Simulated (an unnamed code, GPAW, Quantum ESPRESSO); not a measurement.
# Ba2BiSb2: valence-band photoemission, part 4 of 7

What would valence photoemission of Ba2BiSb2 look like, and what sets its shape?

unnamed code, Quantum ESPRESSO 7.5 and GPAW 26.7.0; DFT, PBE, plane-wave PAW, default files, scalar-relativistic (the session's first sound run).

So far. Step 2 (The base run): At the Fermi level the DOS is 2.31 states/eV a cell. Step 4 (The same cell in Quantum ESPRESSO): The run ends at a pressure of 0.90 GPa, with forces up to 0.061 eV/Å.

## (6) Projected DOS and spectra

Level of this step: DFT, PBE, plane waves, ultrasoft GBRV pseudopotentials, scalar-relativistic (Quantum ESPRESSO).

projwfc.x splits the states by atom and shell, which the spectra need, since each shell has its own cross section.

The input, projwfc.in:

```
&projwfc
  prefix = 'pes'
  outdir = './tmp'
  filpdos = 'pes'
  ngauss = 0
  degauss = 0.00735
  DeltaE = 0.05
  Emin = -26.73
  Emax = 21.27
/
```

Started as:

```
$ OMP_NUM_THREADS=1 mpirun -n 4 projwfc.x -nk 4 -in projwfc.in > projwfc.out
```

The program printed:

```text
[banner, memory and clock lines left out]
Program PROJWFC v.7.5 starts

          URL

     ./tmp/pes.save/

     IMPORTANT: XC functional enforced from input :
     Exchange-correlation= PBE
                           (   1   4   3   4   0   0   0)
     Any further DFT definition will be discarded
     Please, verify this is what you really want

     G-vector sticks info

     Check: negative core charge=   -0.000004

     negative rho (up, down):  2.185E-01 0.000E+00

     Gaussian broadening (read from input): ngauss,degauss=   0    0.007350

     Calling projwave ....

  Problem Sizes
  natomwfc =           53
  nbnd     =           47
  nkstot   =          280
  npwx     =         5299
  nkb      =          104

     Atomic states used for projection
     (read from pseudopotential files):

     state #   1: atom   1 (Bi ), wfc  1 (l=2 m= 1)
     state #   2: atom   1 (Bi ), wfc  1 (l=2 m= 2)
     state #   3: atom   1 (Bi ), wfc  1 (l=2 m= 3)
     state #   4: atom   1 (Bi ), wfc  1 (l=2 m= 4)
     state #   5: atom   1 (Bi ), wfc  1 (l=2 m= 5)
     state #   6: atom   1 (Bi ), wfc  2 (l=0 m= 1)
     state #   7: atom   1 (Bi ), wfc  3 (l=1 m= 1)
     state #   8: atom   1 (Bi ), wfc  3 (l=1 m= 2)
     state #   9: atom   1 (Bi ), wfc  3 (l=1 m= 3)
     state #  10: atom   2 (Ba ), wfc  1 (l=0 m= 1)
     state #  11: atom   2 (Ba ), wfc  2 (l=1 m= 1)
     state #  12: atom   2 (Ba ), wfc  2 (l=1 m= 2)
     state #  13: atom   2 (Ba ), wfc  2 (l=1 m= 3)
     state #  14: atom   2 (Ba ), wfc  3 (l=2 m= 1)
     state #  15: atom   2 (Ba ), wfc  3 (l=2 m= 2)
     state #  16: atom   2 (Ba ), wfc  3 (l=2 m= 3)
     state #  17: atom   2 (Ba ), wfc  3 (l=2 m= 4)
     state #  18: atom   2 (Ba ), wfc  3 (l=2 m= 5)
     state #  19: atom   2 (Ba ), wfc  4 (l=0 m= 1)
     state #  20: atom   2 (Ba ), wfc  5 (l=1 m= 1)
     state #  21: atom   2 (Ba ), wfc  5 (l=1 m= 2)
     state #  22: atom   2 (Ba ), wfc  5 (l=1 m= 3)
     state #  23: atom   3 (Ba ), wfc  1 (l=0 m= 1)
     state #  24: atom   3 (Ba ), wfc  2 (l=1 m= 1)
     state #  25: atom   3 (Ba ), wfc  2 (l=1 m= 2)
     state #  26: atom   3 (Ba ), wfc  2 (l=1 m= 3)
     state #  27: atom   3 (Ba ), wfc  3 (l=2 m= 1)
     state #  28: atom   3 (Ba ), wfc  3 (l=2 m= 2)
     state #  29: atom   3 (Ba ), wfc  3 (l=2 m= 3)
     state #  30: atom   3 (Ba ), wfc  3 (l=2 m= 4)
     state #  31: atom   3 (Ba ), wfc  3 (l=2 m= 5)
     state #  32: atom   3 (Ba ), wfc  4 (l=0 m= 1)
     state #  33: atom   3 (Ba ), wfc  5 (l=1 m= 1)
     state #  34: atom   3 (Ba ), wfc  5 (l=1 m= 2)
     state #  35: atom   3 (Ba ), wfc  5 (l=1 m= 3)
     state #  36: atom   4 (Sb ), wfc  1 (l=2 m= 1)
     state #  37: atom   4 (Sb ), wfc  1 (l=2 m= 2)
     state #  38: atom   4 (Sb ), wfc  1 (l=2 m= 3)
     state #  39: atom   4 (Sb ), wfc  1 (l=2 m= 4)
     state #  40: atom   4 (Sb ), wfc  1 (l=2 m= 5)
     state #  41: atom   4 (Sb ), wfc  2 (l=0 m= 1)
     state #  42: atom   4 (Sb ), wfc  3 (l=1 m= 1)
     state #  43: atom   4 (Sb ), wfc  3 (l=1 m= 2)
     state #  44: atom   4 (Sb ), wfc  3 (l=1 m= 3)
     state #  45: atom   5 (Sb ), wfc  1 (l=2 m= 1)
     state #  46: atom   5 (Sb ), wfc  1 (l=2 m= 2)
     state #  47: atom   5 (Sb ), wfc  1 (l=2 m= 3)
     state #  48: atom   5 (Sb ), wfc  1 (l=2 m= 4)
     state #  49: atom   5 (Sb ), wfc  1 (l=2 m= 5)
     state #  50: atom   5 (Sb ), wfc  2 (l=0 m= 1)
     state #  51: atom   5 (Sb ), wfc  3 (l=1 m= 1)
     state #  52: atom   5 (Sb ), wfc  3 (l=1 m= 2)
     state #  53: atom   5 (Sb ), wfc  3 (l=1 m= 3)

 k =   0.0000000000  0.0000000000  0.0000000000
==== e(   1) =   -19.22151 eV ====
     psi = 0.453*[#  39]+0.453*[#  48]+0.047*[#  36]+0.047*[#  45]
    |psi|^2 = 1.000
==== e(   2) =   -19.18527 eV ====
     psi = 0.500*[#  40]+0.500*[#  49]
    |psi|^2 = 1.000
==== e(   3) =   -19.15890 eV ====
     psi = 0.500*[#  40]+0.500*[#  49]
    |psi|^2 = 1.000
==== e(   4) =   -19.14252 eV ====
     psi = 0.485*[#  39]+0.485*[#  48]+0.014*[#  36]+0.014*[#  45]
    |psi|^2 = 1.000
==== e(   5) =   -19.12557 eV ====
     psi = 0.493*[#  38]+0.493*[#  47]+0.007*[#  10]+0.007*[#  23]
    |psi|^2 = 1.000
==== e(   6) =   -19.09172 eV ====
     psi = 0.500*[#  38]+0.500*[#  47]
    |psi|^2 = 1.000
==== e(   7) =   -19.03676 eV ====
     psi = 0.500*[#  37]+0.500*[#  46]
    |psi|^2 = 1.000
==== e(   8) =   -19.03374 eV ====
     psi = 0.500*[#  37]+0.500*[#  46]
    |psi|^2 = 1.000
==== e(   9) =   -19.02445 eV ====
     psi = 0.452*[#  36]+0.452*[#  45]+0.047*[#  39]+0.047*[#  48]
    |psi|^2 = 1.000
==== e(  10) =   -19.01473 eV ====
     psi = 0.485*[#  36]+0.485*[#  45]+0.014*[#  39]+0.014*[#  48]
    |psi|^2 = 1.000
==== e(  11) =   -18.61483 eV ====
     psi = 0.486*[#  10]+0.486*[#  23]+0.012*[#  19]+0.012*[#  32]
    |psi|^2 = 1.000
==== e(  12) =   -18.57341 eV ====
     psi = 0.471*[#  10]+0.471*[#  23]+0.014*[#  19]+0.014*[#  32]+0.007*[#  38]
          +0.007*[#  47]+0.005*[#  17]+0.005*[#  30]+0.003*[#   7]
    |psi|^2 = 1.000
==== e(  13) =   -13.32958 eV ====
     psi = 0.997*[#   4]+0.002*[#   1]
    |psi|^2 = 1.000
==== e(  14) =   -13.32423 eV ====
     psi = 0.998*[#   5]
    |psi|^2 = 1.000
==== e(  15) =   -13.18746 eV ====
     psi = 0.998*[#   2]
    |psi|^2 = 1.000
==== e(  16) =   -13.18267 eV ====
     psi = 0.999*[#   3]
    |psi|^2 = 1.000
[...]
psi = 0.997*[#   1]+0.002*[#   4]
[...]
psi = 0.466*[#  11]+0.466*[#  24]+0.020*[#   6]+0.016*[#  44]+0.016*[#  53]
          +0.006*[#  20]+0.006*[#  33]
[...]
psi = 0.475*[#  13]+0.475*[#  26]+0.014*[#  22]+0.014*[#  35]+0.010*[#  42]
          +0.010*[#  51]+0.001*[#  16]+0.001*[#  29]
[...]
psi = 0.477*[#  11]+0.477*[#  24]+0.012*[#   7]+0.011*[#  42]+0.011*[#  51]
          +0.003*[#  20]+0.003*[#  33]+0.002*[#  14]+0.002*[#  27]
[...]
psi = 0.479*[#  12]+0.479*[#  25]+0.020*[#  21]+0.020*[#  34]
[...]
psi = 0.469*[#  12]+0.469*[#  25]+0.025*[#  21]+0.025*[#  34]+0.004*[#   8]
          +0.003*[#  43]+0.003*[#  52]
[...]
psi = 0.475*[#  13]+0.475*[#  26]+0.020*[#  22]+0.020*[#  35]+0.002*[#  16]
          +0.002*[#  29]+0.002*[#  44]+0.002*[#  53]
[...]
psi = 0.472*[#   6]+0.142*[#  19]+0.142*[#  32]+0.087*[#  41]+0.087*[#  50]
          +0.011*[#  14]+0.011*[#  27]+0.010*[#  20]+0.010*[#  33]+0.007*[#  11]
          +0.007*[#  24]+0.004*[#  10]+0.004*[#  23]+0.001*[#  44]+0.001*[#  53]

[...]
psi = 0.280*[#   6]+0.240*[#  41]+0.240*[#  50]+0.041*[#  20]+0.041*[#  33]
[...]
psi = 0.499*[#  40]+0.499*[#  49]
[...]
psi = 0.485*[#  39]+0.485*[#  48]+0.015*[#  36]+0.015*[#  45]
[...]
psi = 0.494*[#  38]+0.494*[#  47]+0.005*[#  10]+0.005*[#  23]
[...]
psi = 0.998*[#   5]
[...]
psi = 0.998*[#   2]
[...]
psi = 0.999*[#   3]
[...]
+0.001*[#  50]
[...]
+0.002*[#  18]+0.002*[#  31]+0.001*[#  19]+0.001*[#  32]
[...]
+0.004*[#  30]+0.001*[#  20]+0.001*[#  33]
[...]
+0.001*[#  43]+0.001*[#  52]+0.001*[#  16]+0.001*[#  29]
[...]
+0.002*[#  15]+0.002*[#  28]+0.001*[#   8]
[...]
+0.001*[#  41]+0.001*[#  50]
[...]
+0.003*[#  21]+0.003*[#  34]
[...]
+0.002*[#  11]+0.002*[#  24]
[...]
+0.002*[#   7]+0.002*[#  10]+0.002*[#  23]+0.001*[#   2]
[...]
+0.002*[#  10]+0.002*[#  23]+0.001*[#  15]+0.001*[#  28]
[...]
+0.003*[#  20]+0.003*[#  33]+0.002*[#  10]+0.002*[#  23]
[...]
k =   0.3493683479  0.2182518312  0.0000000000
[...]
+0.002*[#  20]+0.002*[#  33]+0.001*[#  18]+0.001*[#  31]
[...]
psi = 0.998*[#   5]
[...]
psi = 0.998*[#   2]
[...]
psi = 0.999*[#   3]
[...]
+0.002*[#  14]+0.002*[#  22]+0.002*[#  27]+0.002*[#  35]
[...]
k =   0.4658244639  0.2910024415  0.0000000000
[...]
psi = 0.998*[#   5]
[...]
psi = 0.998*[#   2]
[...]
psi = 0.999*[#   3]
[...]
k =   0.5822805798  0.3637530519  0.0000000000
[...]
psi = 0.998*[#   5]
[...]
k =  -0.6987366958 -0.4365036623  0.0000000000
[...]
k =   0.1164561160 -0.0000000000  0.0564941558
[...]
psi = 0.998*[#   2]
[...]
psi = 0.999*[#   3]
[...]
+0.010*[#  51]+0.001*[#  16]+0.001*[#  29]
[...]
+0.002*[#  29]+0.002*[#  44]+0.002*[#  53]
[...]
+0.002*[#   7]+0.001*[#  12]+0.001*[#  25]
[...]
+0.026*[#  27]+0.023*[#   7
[... cut ...]
[...]
+0.002*[#  34]+0.001*[#  18]+0.001*[#  31]
[...]
+0.001*[#   8]+0.001*[#  13]+0.001*[#  26]
[...]
k =  -1.0481050437 -0.0727506104 -0.0000000000
[...]
psi = 0.453*[#  36]+0.453*[#  45]+0.046*[#  39]+0.046*[#  48]
[...]
psi = 0.485*[#  36]+0.485*[#  45]+0.015*[#  39]+0.015*[#  48]
[...]
psi = 0.997*[#   4]+0.003*[#   1]
[...]
psi = 0.998*[#   5]
[...]
psi = 0.998*[#   2]
[...]
psi = 0.999*[#   3]
[...]
psi = 0.996*[#   1]+0.003*[#   4]
[...]
+0.001*[#  21]+0.001*[#  34]
[...]
+0.001*[#  14]+0.001*[#  27]
[...]
+0.002*[#  43]+0.002*[#  52]
[...]
+0.002*[#  30]+0.002*[#  34]+0.001*[#  20]+0.001*[#  33]
[...]
+0.001*[#  30]+0.001*[#  22]+0.001*[#  35]
[...]
+0.003*[#  22]+0.003*[#  35]+0.001*[#  11]+0.001*[#  24]
[...]
+0.002*[#  35]+0.001*[#   8]
[...]
+0.053*[#  31]+0.019*[#   7]+0.006*[#  15]+0.006*[#  28]
[...]
+0.002*[#   6]+0.001*[#  11]+0.001*[#  24]
[...]
+0.005*[#  14]+0.005*[#  27]+0.002*[#  22]+0.002*[#  35]
[...]
+0.003*[#  20]+0.003*[#  33]+0.002*[#  18]+0.002*[#  31]
[...]
+0.002*[#  29]
[...]
+0.001*[#  10]+0.001*[#  23]
[...]
+0.003*[#  29]+0.003*[#  32]+0.001*[#  10]+0.001*[#  23]
[...]
+0.002*[#  32]+0.001*[#  15]+0.001*[#  28]
[...]
+0.002*[#  34]
[...]
+0.002*[#  18]+0.002*[#  31]+0.002*[#  11]+0.002*[#  24]
[...]
+0.002*[#  14]+0.002*[#  27]
[...]
+0.001*[#  15]+0.001*[#  28]
[...]
+0.001*[#  27]+0.001*[#  28]
[...]
k =  -0.9316489277 -0.0000000000 -0.0000000000
[...]
psi = 0.453*[#  39]+0.453*[#  48]+0.046*[#  36]+0.046*[#  45]
[...]
psi = 0.498*[#  40]+0.498*[#  49]+0.001*[#  10]+0.001*[#  23]
[...]
psi = 0.500*[#  40]+0.500*[#  49]
[...]
psi = 0.485*[#  39]+0.485*[#  48]+0.015*[#  36]+0.015*[#  45]
[...]
psi = 0.499*[#  38]+0.499*[#  47]
[...]
psi = 0.500*[#  38]+0.500*[#  47]
[...]
psi = 0.495*[#  37]+0.495*[#  46]+0.004*[#  10]+0.004*[#  23]
[...]
psi = 0.500*[#  37]+0.500*[#  46]
[...]
psi = 0.453*[#  36]+0.453*[#  45]+0.046*[#  39]+0.046*[#  48]
[...]
psi = 0.485*[#  36]+0.485*[#  45]+0.015*[#  39]+0.015*[#  48]
[...]
+0.001*[#  14]+0.001*[#  27]+0.001*[#  42]+0.001*[#  51]
[...]
psi = 0.998*[#   5]
[...]
psi = 0.996*[#   4]+0.003*[#   1]
[...]
psi = 0.998*[#   2]
[...]
psi = 0.999*[#   3]
[...]
psi = 0.996*[#   1]+0.003*[#   4]
    |psi|^2 = 1.000
==== e(  18) =    -4.17564 eV ====
     psi = 0.408*[#  11]+0.408*[#  24]+0.034*[#  12]+0.034*[#  25]+0.024*[#  20]
[...]
+0.003*[#  34]
    |psi|^2 = 1.000
==== e(  19) =    -4.01246 eV ====
     psi = 0.424*[#  12]+0.424*[#  25]+0.035*[#  11]+0.035*[#  24]+0.017*[#   6]
          +0.010*[#  21]+0.010*[#  34]+0.010*[#  17]+0.010*[#  30]+0.006*[#  43]
          +0.006*[#  52]+0.004*[#  44]+0.004*[#  53]+0.002*[#  41]+0.002*[#  50]

    |psi|^2 = 1.000
==== e(  20) =    -3.98729 eV ====
     psi = 0.473*[#  13]+0.473*[#  26]+0.010*[#  18]+0.010*[#  31]+0.008*[#  22]
          +0.008*[#  35]+0.004*[#  41]+0.004*[#  50]+0.003*[#  43]+0.003*[#  52]
          +0.003*[#   9]
    |psi|^2 = 1.000
==== e(  21) =    -3.87050 eV ====
     psi = 0.441*[#  12]+0.441*[#  25]+0.037*[#  11]+0.037*[#  24]+0.010*[#   7]
          +0.007*[#  19]+0.007*[#  32]+0.006*[#  42]+0.006*[#  51]+0.002*[#  14]
          +0.002*[#  27]
    |psi|^2 = 1.000
==== e(  22) =    -3.77874 eV ====
     psi = 0.432*[#  11]+0.432*[#  24]+0.039*[#  12]+0.039*[#  25]+0.026*[#  20]
          +0.026*[#  33]
    |psi|^2 = 0.999
==== e(  23) =    -3.76565 eV ====
     psi = 0.478*[#  13]+0.478*[#  26]+0.017*[#  22]+0.017*[#  35]+0.005*[#  18]
          +0.005*[#  31]
    |psi|^2 = 1.000
==== e(  24) =    -1.22066 eV ====
     psi = 0.603*[#   6]+0.077*[#  20]+0.077*[#  33]+0.037*[#  15]+0.037*[#  28]
          +0.030*[#  11]+0.030*[#  24]+0.023*[#  41]+0.023*[#  50]+0.013*[#  21]
          +0.013*[#  34]+0.005*[#  14]+0.005*[#  27]+0.004*[#  12]+0.004*[#  25]
          +0.003*[#  43]+0.003*[#  52]+0.003*[#  17]+0.003*[#  30]+0.001*[#  19]
          +0.001*[#  32]
    |psi|^2 = 0.999
==== e(  25) =     0.43105 eV ====
     psi = 0.244*[#  41]+0.244*[#  50]+0.095*[#   6]+0.084*[#  21]+0.084*[#  34]
          +0.036*[#  20]+0.036*[#  33]+0.028*[#  12]+0.028*[#  25]+0.015*[#   8]
          +0.014*[#  15]+0.014*[#  28]+0.013*[#  11]+0.013*[#  24]+0.011*[#
```

This step gave:

```yaml
share_of_occupied_states_in_no_projected_shell: 0.0015 of the occupied states in the window
dos_at_the_fermi_level: 2.429 states/eV/cell
```

The DOS has structure finer than the step of the table below, so its rows give means over 2 eV, whole bins alone (the curve runs from -28.8 to 5.03 eV). Peaks (eV: height): total -28.4: 73, -27.9: 20.9, -22.5: 32.9, -13.1: 29.9; Sb 5p -3.2: 1.90, -1.6: 3.25, -1.2: 3.27; Ba 5d -9.1: 0.543, -1.2: 1.50, 3.4: 4.12, 4.4: 3.96; Bi 6p -3.2: 1.06, -2.2: 0.851, -1.5: 1.36, 1.0: 0.755; Sb 5s -9.1: 2.92, -8.0: 2.91.

Table of DOS by E, zero at the Fermi level; means over each step; 7 of 12 lines; values in states/eV/cell:

```
E (eV)   total    Sb 5p    Ba 5d    Bi 6p    Sb 5s    Ba 6p    Bi 6s
   -24       0        0        0        0        0        0        0
   -22    5.00  0.00166  0.00227        0   3.1e-4  0.00103   7.3e-5
   -20       0        0        0        0        0        0        0
   -18       0        0        0        0        0        0        0
   -16       0        0        0        0        0        0        0
   -14    5.24   0.0567   0.0391   0.0200   0.0307    0.131   0.0246
   -12   0.795  0.00462  0.00467  0.00168  0.00465   0.0302   0.0155
   -10    1.57   0.0286    0.117   0.0115    0.382    0.370    0.598
    -8    1.40   0.0343    0.136   0.0350    0.875    0.179    0.108
    -6  9.1e-5        0   6.3e-6        0   6.0e-5   5.5e-6   1.8e-5
    -4    1.10    0.527    0.132    0.291   0.0110   0.0623  0.00410
    -2    4.11     1.94    0.730    0.777   0.0627    0.350   0.0428
     0    2.14    0.829    0.613    0.453   0.0606   0.0875   0.0275
     2    3.92    0.614     2.11    0.511    0.130    0.130   0.0472
     4    6.15    0.669     3.53    0.367    0.195    0.267   0.0536
```

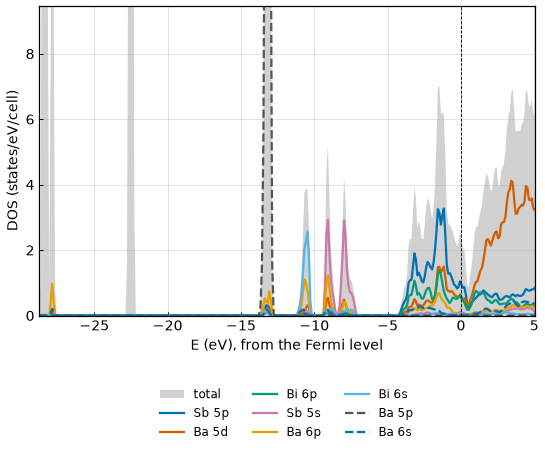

DOS, plotted against E. The peaks of deep states run off the scale.

(Continued in part 5 of 7.)

[Logs are printed without paths, hosts, clocks, repeated set-up lines and the standing remarks that a program may print on its own settings, such as how far it seeks lower states.]

[Hosts, paths, dates, database ids (printed as entryN), source tags and the programs' standing remarks are cut or masked in the printed files.]

[Maps of the electrostatic potential energy from the unnamed code leave out the sawtooth potential of an applied field or a dipole correction, so their vacuum need not be flat; work functions include it.]

[Peak lists hold at most the 14 tallest peaks of each spectrum; further lines can be left out.]
